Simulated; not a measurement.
System: LuBi (Fm-3m), space group Fm-3m.

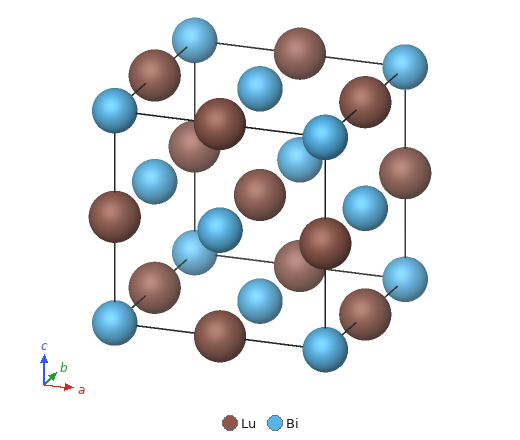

The structure (lutetium brown, bismuth blue). Some periodic images of atoms are drawn too.

It takes space group Fm-3m (No. 225, cubic). Conventional cell: a = 6.135 Å, b = 6.135 Å, c = 6.135 Å, α = 90.00°, β = 90.00°, γ = 90.00°. Nearest to Lu lie 6 Bi at 3.07 Å. Nearest to Bi lie 6 Lu at 3.07 Å. Farther neighbours are not listed.

```cif
data_structure
_symmetry_space_group_name_H-M 'P 1'
_symmetry_Int_Tables_number 1
_cell_length_a 4.3380
_cell_length_b 4.3380
_cell_length_c 4.3380
_cell_angle_alpha 60.000
_cell_angle_beta 60.000
_cell_angle_gamma 60.000
_cell_volume 57.72
loop_
_atom_site_label
_atom_site_type_symbol
_atom_site_fract_x
_atom_site_fract_y
_atom_site_fract_z
_atom_site_occupancy
Lu1 Lu 0.50000 0.50000 0.50000 1
Bi2 Bi 0.00000 0.00000 0.00000 1
```

Method: DFT PBEsol, scalar-relativistic, plane waves, PAW; PAW set soft_1. Run with cutoff 420 eV, 16×16×16 k-mesh, Methfessel-Paxton occupations, smearing width 0.2 eV, 20×20×20 scattering mesh, 4×4×4 q-mesh, PAW set soft 1. The resistivity is not converged: the component that moves most changes by 27 % between the two finest meshes at 300 K. No spin–orbit coupling, which matters for Bi.

Phonon-limited, linearised Boltzmann equation on a 20x20x20 mesh.

**Question.** What does the calculation give for the resistivity against temperature?

Above the Debye range the phonon population grows as T, and so does the scattering: the resistivity is close to linear in T. The resistivity, along x is 20.4 μΩ cm at 300 K, going as T^1.0 above 200 K.

Table of resistivity, along x by temperature:

| temperature (K) | resistivity, along x (μΩ cm) |
| --- | --- |
| 20 | 0.176 |
| 50 | 1.74 |
| 80 | 4.17 |
| 100 | 5.79 |
| 150 | 9.63 |
| 200 | 13.3 |
| 273 | 18.5 |
| 300 | 20.4 |
| 400 | 27.5 |
| 500 | 34.5 |
| 600 | 41.4 |
| 800 | 55.1 |

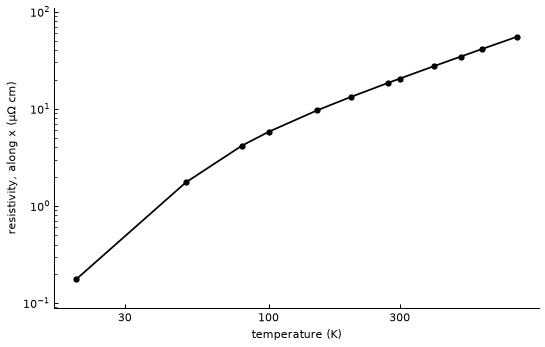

Resistivity, along x against temperature.

The run (DFPT phonons and electron-phonon coupling, PBEsol, LuBi, 2 atoms, k-mesh 16×16×16, cutoff 420 eV, q-mesh 4×4×4, dense mesh 20×20×20) took 39 s on 1 × NVIDIA GB200 (shared by up to 2 runs) with 16 threads of Arm Neoverse V2, shared host.

[Logs are printed without paths, hosts, clocks, repeated set-up lines and the standing remarks that a program may print on its own settings, such as how far it seeks lower states.]

[Hosts, paths, dates, database ids (printed as entryN), source tags and the programs' standing remarks are cut or masked in the printed files.]
